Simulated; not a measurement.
# Polarisability and absorbance of two-dimensional VO2 (model structure), part 2 of 2

Wanted: the polarisability per area and the absorbance of a VO2 (model structure) sheet. The cell was made here by substitution or stacking, whether or not such a phase is known.

DFT, PBE+U, plane-wave PAW, default files, scalar-relativistic, independent-particle optical response without local fields.

So far: Starting point; Relaxation.

**3. Ground state and bands**

First the ground state: is it a metal or has it a gap?

This step: DFT, PBE+U, plane-wave PAW, default files, scalar-relativistic, ground state.

The cell differs from the one that the last finished run ended in (c 28.382 → 16.900 Å).

input.yaml

```yaml
crystal:
  lattice:
    - [2.9199336667, -0.080128057, 0.0]
    - [-1.5293597606, 2.6489288151, 0.0]
    - [0.0, 0.0, 16.9]
  atoms:
    - { symbol: V, position: [0.3333333333, 0.6666666667, 0.5], spin: 2.0 }
    - { symbol: O, position: [-0.0184617946, -0.0092308973, 0.5563126801] }
    - { symbol: O, position: [0.6851284613, 0.3425642306, 0.4436873199] }
magnetization:
  spin_polarized: true
kpoints:
  mp_grid: { grid: [11, 11, 1] }
  band_path:
    path:
      - [0.0, 0.0, 0.0]
      - [0.34441125, -0.6888225, 0.0]
      - [0.65558875, -0.3111775, 0.0]
      - [0.5, 0.0, 0.0]
      - [0.0, 0.0, 0.0]
    npoints: 15
scf:
  occupations: { method: fermi_dirac, width: 0.05 }
  n_extra_bands: 8
hamiltonian:
  xc: pbe
  pseudopotentials: { kind: paw }
  hubbard: [{ species: V, l: d, u_eff: 3.25 }]
output:
  forces: true
  stress: true
  populations: true
  write_bands: true
```

Started as:

```sh
$ dft run input.yaml --threads 4 --pin off --max-ram 8192MiB --backend cpu --events-out ev --progress --plain --runs-dir out
```

Numbers of over 12 decimals in the logs are rounded to 6 here.

The program printed:

```text
[...]
Crystal: 3 atoms, lattice volume = 128.645 Å³
Basis set: ecut = 420 eV, 2501 PW (Γ), exchange–correlation on 40×48×240 points (8 copies of the dense FFT grid, shifted against one another)
Bands: 21, of which v1, the nominal top of the filled ones, is band 13 counted from 1 (12 counted from 0)
Symmetry: 4 space group operations
[...]
k-points: 36 of 121
[...]
Starting moments: Σ|m| = 2 μB on 1 of 3 sites
[...]
SCF iter   1: F=—  HF=-4049.569535 eV  |F-HF|=—  |Δ(HF+E_count)|=         —  Δρ=7.76e-2 (↑7.76e-2 ↓5.45e-2)  dr2=2.01e1  dr2_m=9.41e-1  M=1.000 μB ∫|m|=1.225 μB  β_m=0.30  ethr=3.10e-3  ⟨swp⟩=7.7  Hψ=8756  notcnv=0  defer=8
[...]
SCF iter  15: F=—  HF=-4046.109302 eV  |F-HF|=—  |Δ(HF+E_count)|=   1.61e-3  Δρ=1.39e-3 (↑1.39e-3 ↓1.21e-3)  dr2=4.33e-5  dr2_m=1.99e-3  M=1.000 μB ∫|m|=1.291 μB  β_m=0.30  ethr=1.29e-7  ⟨swp⟩=2.3  Hψ=2403  notcnv=0  defer=189
[...]
spin-set hold released at iteration 15 (site moments' squared step at or under half its running peak, from the soft ceiling on): the magnetisation degrees of freedom join the quasi-Newton model from the next iteration; the mixer history was flushed
SCF iter  16: F=—  HF=-4046.110398 eV  |F-HF|=—  |Δ(HF+E_count)|=   1.10e-3  Δρ=1.13e-3 (↑1.12e-3 ↓1.13e-3)  dr2=6.86e-6  dr2_m=1.48e-3  M=1.000 μB ∫|m|=1.279 μB  β_m=0.48  ethr=1.29e-7  ⟨swp⟩=2.3  Hψ=2362  notcnv=0  defer=189
[...]
SCF iter  24: F=-4046.113012 eV  HF=-4046.113012 eV  |F-HF|=1.08e-9  |Δ(HF+E_count)|=   1.45e-8  Δρ=9.55e-7 (↑9.19e-7 ↓9.55e-7)  dr2=2.74e-9  dr2_m=6.46e-10  M=1.000 μB ∫|m|=1.210 μB  ethr=9.32e-11  ⟨swp⟩=2.4  Hψ=5468  notcnv=0
SCF 1 converged in 24 iterations: F = -4046.113012 eV  dr2 = 2.74e-9
[...]
Symmetry: 2 space group operations
k-points: 61 of 121
[...]
SCF iter   4: F=-4046.113012 eV  HF=-4046.113012 eV  |F-HF|=1.94e-9  |Δ(HF+E_count)|=   1.26e-6  Δρ=1.46e-6 (↑1.46e-6 ↓3.34e-7)  dr2=2.87e-9  dr2_m=6.96e-10  M=1.000 μB ∫|m|=1.210 μB  ethr=4.00e-10  ⟨swp⟩=1.0  Hψ=5612  notcnv=0
an SCF along what the orbitals of the run's state read of its open shells (or to have them read: on a GPU, or by another smearing), with 2 of the crystal's symmetry operations given up (61 k-points in place of 36), reached no lower state that the run goes on to. This is no proof of a minimum
NSCF: frozen V_eff on 61 k-points
SCF converged after 24 iterations
Magnetization: 1.0000 μB (13.0000 up, 12.0000 down)
Absolute magnetization: 1.2104 μB (∫|ρ↑−ρ↓|, with the PAW one-centre terms)
[...]
Per-site moments (μB) at R_I (Å): [(0.832718, 0.772600), (-0.046247, 0.772600), (-0.046247, 0.772600)]
Free energy (F): -4046.113012 eV
[...]
Internal energy: -4046.113012 eV  (E = F + TS)
E sigma→0 (E₀):  -4046.113012 eV
Entropy (-TS):   -0.000000 eV (-0.000 meV/atom)
Fermi energy:    -2.960088 eV
[...]
--- Forces (eV/Å), atoms counted from 1 ---
  atom   1  V      0.00000000    -0.00000000     0.00000000
  atom   2  O      0.00075142     0.00043384    -0.00055930
  atom   3  O     -0.00075142    -0.00043384     0.00055930
  max |Σ_I F_I| component: 0.00e0 eV/Å
--- Stress (GPa, compression-positive) ---
        0.008884      -0.004582       0.001670
       -0.004582       0.014175       0.000964
        0.001674       0.000967      -0.002457
  P = ⅓ Tr σ = 0.0069 GPa (0.069 kbar)
--- Band table (eV; the first three rows and the last of 72) ---
  k-point 0 ↑: bands = [... 9 lower, -4.9451, -4.5959, -4.4957, -4.4509, -2.4373, -1.2537, 1.3416, 1.4201, ... 4 higher]
  k-point 1 ↑: bands = [... 9 lower, -5.2835, -4.8340, -4.7582, -3.9533, -2.2761, -1.2645, 1.1541, 1.3233, ... 4 higher]
  k-point 2 ↑: bands = [... 9 lower, -6.1916, -5.3507, -4.4662, -3.6257, -2.0559, -1.2890, 0.6761, 1.2297, ... 4 higher]
  k-point 35 ↓: bands = [... 9 lower, -6.3310, -6.0471, -5.1676, -0.8225, -0.7996, -0.1383, 1.4941, 1.6032, ... 4 higher]
Occupation matrices written to <dir>
--- Löwdin populations: 3 sites ---
  site symbol       q [e]    m [muB]
     0      V     11.5180     1.1040
     1      O      6.6862    -0.0568
     2      O      6.6862    -0.0568
  spilling = 0.004379 (of n_electrons = 25.000000)
```

Run time: 18 s. Hardware: 4 threads of AMD EPYC 7R13 (Zen 3), shared host; peak memory 1 GiB.

Reading the cycles: dr2 is the Hartree energy of the density residual (eV), the measure of convergence; HF is the Harris–Foulkes estimate of the energy, which meets the free energy F at convergence.

This step gave:

| Item | Value |
| --- | --- |
| free energy | -4046.1130 eV |
| Fermi energy | -2.960 eV |
| gap by band count | 1.155 eV |
| magnetization | 1.0000 μB |
| absolute magnetization | 1.210 μB |
| site moments | 0.8327, -0.04625, -0.04625 μB |
| electrons | 25 |
| symmetry operations | 4 |
| gap on the path | 1.319 eV |

There is a gap, 1.32 eV on the path, so no carriers' term is needed.

Both spins together. Electronic bands along the path, in eV, zero at the Fermi level; v1 is the highest filled band, c1 the lowest empty one:

| point | v4 | v3 | v2 | v1 | c1 | c2 | c3 | c4 |
| --- | --- | --- | --- | --- | --- | --- | --- | --- |
| Γ | -1.64 | -1.60 | -1.54 | -1.49 | 0.52 | 1.29 | 1.71 | 1.94 |
| X | -2.73 | -2.65 | -2.65 | -1.40 | 1.37 | 1.64 | 2.00 | 2.37 |
| A1 | -2.73 | -2.65 | -2.65 | -1.40 | 1.37 | 1.64 | 2.00 | 2.37 |
| Y | -3.10 | -2.16 | -2.13 | -1.15 | 1.29 | 1.42 | 2.14 | 2.16 |
| Γ | -1.64 | -1.60 | -1.54 | -1.49 | 0.52 | 1.29 | 1.71 | 1.94 |

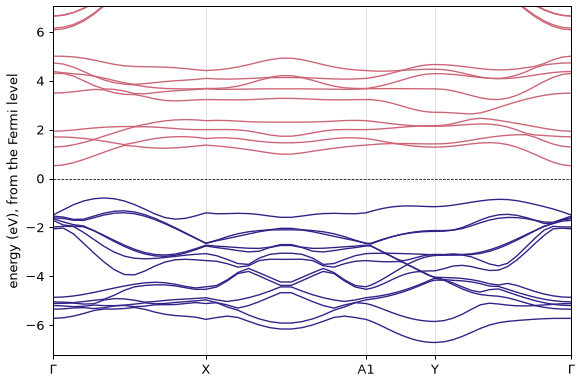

Electronic bands along the path; lines of filled and empty bands in two colours.

**4. Spectrum**

The spectrum is a sum over vertical transitions between filled and empty bands at the fixed density, so many empty bands are needed.

This step: DFT, PBE+U, plane-wave PAW, default files, scalar-relativistic, independent-particle optical response without local fields.

input.yaml, the sections that differ from step 3:

```yaml
kpoints:
  mp_grid: { grid: [11, 11, 1] }
scf:
  occupations: { method: gaussian, width: 0.02 }
output:
  optics:
    e_range: [0, 10]
    de: 0.05
    sigma: 0.05
    nscf_kmesh: { grid: [20, 20, 1] }
    bands: { spectra_wanted_up_to: 10 }
# crystal, magnetization, hamiltonian: as in step 3
```

The program printed:

```text
[...]
Crystal: 3 atoms, lattice volume = 128.645 Å³
Basis set: ecut = 420 eV, 2501 PW (Γ)
Bands: 18, of which v1, the nominal top of the filled ones, is band 13 counted from 1 (12 counted from 0)
Symmetry: 4 space group operations
[...]
k-points: 36 of 121
[...]
Starting moments: Σ|m| = 2 μB on 1 of 3 sites
[...]
SCF iter   1: F=—  HF=-4049.562018 eV  |F-HF|=—  |Δ(HF+E_count)|=         —  Δρ=7.76e-2 (↑7.76e-2 ↓5.45e-2)  dr2=2.01e1  dr2_m=9.42e-1  M=1.000 μB ∫|m|=1.223 μB  β_m=0.30  ethr=3.10e-3  ⟨swp⟩=8.1  Hψ=7778  notcnv=0
[...]
SCF iter  29: F=-4046.113017 eV  HF=-4046.113017 eV  |F-HF|=1.82e-12  |Δ(HF+E_count)|=  5.00e-12  Δρ=7.41e-9 (↑7.41e-9 ↓7.14e-9)  dr2=2.21e-13  dr2_m=2.29e-14  M=1.000 μB ∫|m|=1.210 μB  ethr=1.00e-12  ⟨swp⟩=11.1  Hψ=5284  notcnv=0
SCF 1 converged in 29 iterations: F = -4046.113017 eV  dr2 = 2.21e-13
[...]
Symmetry: 2 space group operations
k-points: 61 of 121
[...]
SCF iter   4: F=-4046.113017 eV  HF=-4046.113017 eV  |F-HF|=2.58e-10  |Δ(HF+E_count)|=   1.25e-6  Δρ=7.66e-7 (↑5.24e-7 ↓7.66e-7)  dr2=2.86e-10  dr2_m=3.94e-10  M=1.000 μB ∫|m|=1.210 μB  ethr=4.00e-10  ⟨swp⟩=1.0  Hψ=4880  notcnv=0
[...]
WARN: output.optics: on 8 of the rows wanted, those up to 10.000 eV, the energy-loss function is not bounded in the bands left out, and is left empty along some axis. In full: what the bands over the 24 summed would add to eps1, eps2 and the energy-loss function is held between a lower and an upper bound (25 Lanczos steps). eps1, eps2 and their loss function (loss_summed_bands) are given on every row as the summed ba [...]
SCF converged after 29 iterations
Magnetization: 1.0000 μB (13.0000 up, 12.0000 down)
Absolute magnetization: 1.2104 μB (∫|ρ↑−ρ↓|, with the PAW one-centre terms)
[...]
Per-site moments (μB) at R_I (Å): [(0.832716, 0.772600), (-0.046244, 0.772600), (-0.046244, 0.772600)]
Free energy (F): -4046.113017 eV
[...]
Internal energy: -4046.113017 eV  (E = F + TS)
E sigma→0 (E₀):  -4046.113017 eV
Fermi energy:    -3.014510 eV
[...]
--- Band table (eV; the first three rows and the last of 72) ---
  k-point 0 ↑: bands = [... 9 lower, -4.9449, -4.5957, -4.4955, -4.4507, -2.4371, -1.2535, 1.3417, 1.4202, ... 1 higher]
  k-point 1 ↑: bands = [... 9 lower, -5.2833, -4.8339, -4.7580, -3.9531, -2.2759, -1.2644, 1.1542, 1.3234, ... 1 higher]
  k-point 2 ↑: bands = [... 9 lower, -6.1915, -5.3505, -4.4661, -3.6256, -2.0557, -1.2889, 0.6763, 1.2299, ... 1 higher]
  k-point 35 ↓: bands = [... 9 lower, -6.3309, -6.0470, -5.1675, -0.8224, -0.7995, -0.1382, 1.4943, 1.6034, ... 1 higher]
Occupation matrices written to <dir>
```

Wall time 85 s (4 threads); peak memory 1.8 GiB.

This step gave:

```
site moments                                          : 0.8327, -0.04624, -0.04624 μB
static polarisability along x                         : 2.867 Å
onset (0.5 % absorbance, or the direct gap if higher) : 1.572 eV
strongest absorbance peak                             : 6.214 eV
peak absorbance                                       : 16.31 %
least direct gap on the mesh                          : 1.572 eV
bands summed                                          : 24
spectra valid up to                                   : 12.31 eV
program's estimate of the k-sum error in Im epsilon   : 0.07 %
electrons in the f-sum                                : 8.724
```

The absorbance of the free sheet has structure finer than the step of the table below, so its rows give means over 0.5 eV, whole bins alone (the curve runs from 0 to 9.4 eV). Peaks (eV: height): E ∥ x 2.30: 4.58, 3.80: 7.23, 4.35: 10.4, 4.90: 14.8, 5.60: 14.3, 6.20: 16.2, 6.95: 13.8; E ∥ y 2.50: 3.37, 3.85: 5.27, 4.85: 14.8, 5.35: 14.0, 6.25: 14.4, 6.75: 11.9.

Absorbance of the free sheet against photon energy; means over each step:

| photon energy (eV) | E ∥ x (%) | E ∥ y (%) |
| --- | --- | --- |
| 1.0 | 0 | 0 |
| 1.5 | 0.836 | 0.346 |
| 2.0 | 1.38 | 0.759 |
| 2.5 | 3.34 | 2.51 |
| 3.0 | 2.22 | 1.70 |
| 3.5 | 4.71 | 3.23 |
| 4.0 | 6.25 | 4.37 |
| 4.5 | 7.98 | 6.12 |
| 5.0 | 10.9 | 10.9 |
| 5.5 | 12.4 | 12.1 |
| 6.0 | 12.9 | 12.2 |
| 6.5 | 12.3 | 11.6 |
| 7.0 | 11.6 | 10.5 |
| 7.5 | 7.77 | 8.17 |
| 8.0 | 5.17 | 5.85 |
| 8.5 | 3.77 | 4.18 |
| 9.0 | 4.54 | 4.61 |

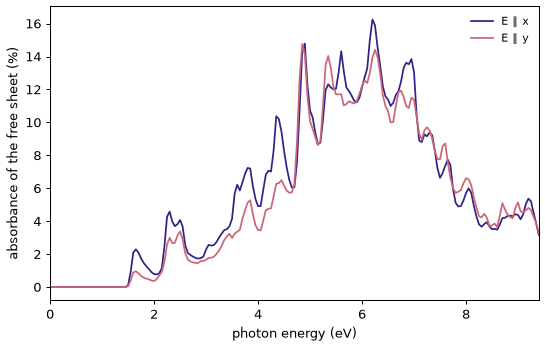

Absorbance of the free sheet against photon energy.

The Im polarisability per area has structure finer than the step of the table below, so its rows give means over 0.5 eV, whole bins alone (the curve runs from 0 to 9.4 eV). Peaks (eV: height): E ∥ x 2.30: 3.28, 3.80: 3.23, 4.35: 4.20, 4.90: 5.61, 5.60: 4.72, 6.20: 4.96, 6.95: 3.66; E ∥ y 2.50: 2.19, 3.85: 2.27, 4.85: 5.66, 5.35: 4.83, 6.25: 4.26.

The Im polarisability per area by photon energy; means over each step:

| photon energy (eV) | E ∥ x (Å) | E ∥ y (Å) |
| --- | --- | --- |
| 1.0 | 0 | 0 |
| 1.5 | 0.814 | 0.333 |
| 2.0 | 1.09 | 0.587 |
| 2.5 | 2.22 | 1.64 |
| 3.0 | 1.18 | 0.903 |
| 3.5 | 2.21 | 1.49 |
| 4.0 | 2.63 | 1.80 |
| 4.5 | 3.07 | 2.28 |
| 5.0 | 3.90 | 3.92 |
| 5.5 | 4.07 | 3.98 |
| 6.0 | 3.90 | 3.66 |
| 6.5 | 3.43 | 3.21 |
| 7.0 | 2.98 | 2.66 |
| 7.5 | 1.78 | 1.88 |
| 8.0 | 1.08 | 1.22 |
| 8.5 | 0.724 | 0.807 |
| 9.0 | 0.831 | 0.844 |

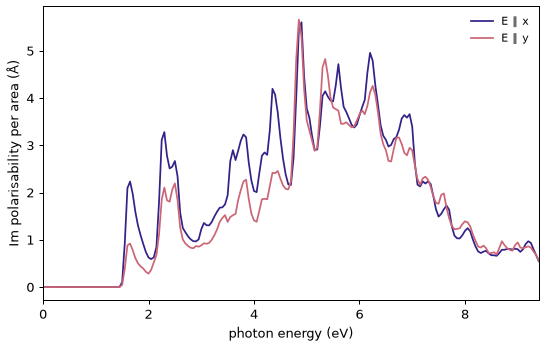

Im polarisability per area, plotted against photon energy.

The Re polarisability per area by photon energy:

| photon energy (eV) | E ∥ x (Å) | E ∥ y (Å) |
| --- | --- | --- |
| 0.0 | 2.87 | 2.38 |
| 0.5 | 2.93 | 2.42 |
| 1.0 | 3.17 | 2.57 |
| 1.5 | 4.59 | 3.26 |
| 2.0 | 3.31 | 3.10 |
| 2.5 | 2.23 | 2.21 |
| 3.0 | 3.09 | 2.59 |
| 3.5 | 3.87 | 2.78 |
| 4.0 | 2.39 | 2.45 |
| 4.5 | 1.35 | 2.65 |
| 5.0 | 0.728 | 1.05 |
| 5.5 | 1.12 | 0.568 |
| 6.0 | 0.611 | 0.522 |
| 6.5 | -1.12 | -1.00 |
| 7.0 | -2.38 | -1.44 |
| 7.5 | -1.80 | -1.32 |
| 8.0 | -1.34 | -1.24 |
| 8.5 | -1.11 | -0.988 |
| 9.0 | -0.957 | -0.915 |

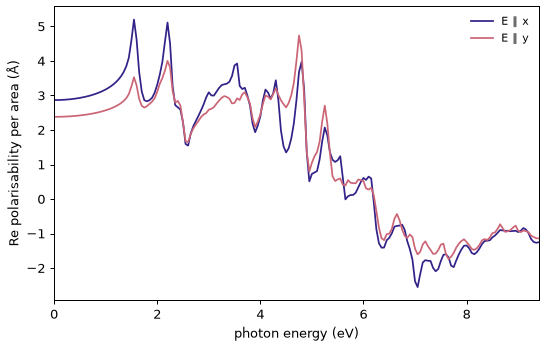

Re polarisability per area, plotted against photon energy.

**5. Results**

```json
{
  "gap on the path": "1.32 eV",
  "static polarisability along x": "2.87 Å",
  "onset (0.5 % absorbance, or the direct gap if higher)": "1.57 eV",
  "strongest absorbance peak": "6.21 eV",
  "peak absorbance": "16.3 %"
}
```

What this shows: At this level (PBE+U, independent particles) the VO2 sheet has a static in-plane polarisability of 2.87 Å and absorbs 4.3 % of green light at normal incidence (E ∥ x). Lines 0.05 eV wide carry a tail of absorption under the direct gap, past the threshold already at 1.52 eV. In the base run the highest peak of the absorbance is 16.3 % of normally incident light, at 6.21 eV (E ∥ x, up to 9 eV). Excitons and phonon-assisted transitions are missing, and so are local fields. In the base run ε includes the program's bounded estimate of what the bands above those summed add. The magnetic state comes from one start and need not be the lowest. In the base run the cell is 16.9 Å high, and the in-plane polarisability is (ε − 1) times that height over 4π; a run in another cell uses its own height.

[Logs are printed without paths, hosts, clocks, repeated set-up lines and the standing remarks that a program may print on its own settings, such as how far it seeks lower states.]

[Hosts, paths, dates, database ids (printed as entryN), source tags and the programs' standing remarks are cut or masked in the printed files.]
